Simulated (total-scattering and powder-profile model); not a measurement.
# Peak width and particle size: Cs₃CdBr₅

Cs₃CdBr₅ in the tetragonal space group I4/mcm, with a = 9.563 Å and c = 15.862 Å. The scattering of X-rays by spheres cut from this crystal, 1.2, 2 and 3 nm across, was summed over all pairs of atoms (Debye's formula). The particles keep the crystal's positions; real surfaces would relax.

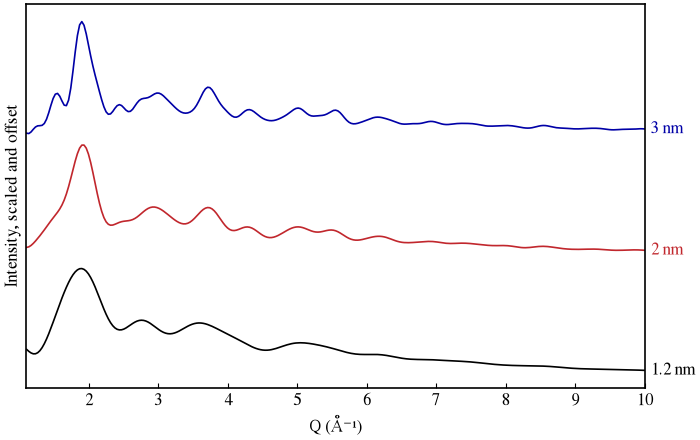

The strongest peak of the largest particle stands at 1.90 Å⁻¹. Its width at half height, counted from the valleys beside it, shrinks from 0.62 Å⁻¹ at 1.2 nm to 0.28 Å⁻¹ at 3 nm. A sphere of diameter D gives peaks about 7/D wide, 0.23 Å⁻¹ for 3 nm. The smallest particle has only 22 atoms, the largest 351. With so few, the lines of the crystal become broad humps. Cut out around one atom, the smallest sphere doesn't have the crystal's composition either: it holds 10 Cs, 2 Cd and 10 Br atoms.

Unless a measurement is named, the values are calculated.
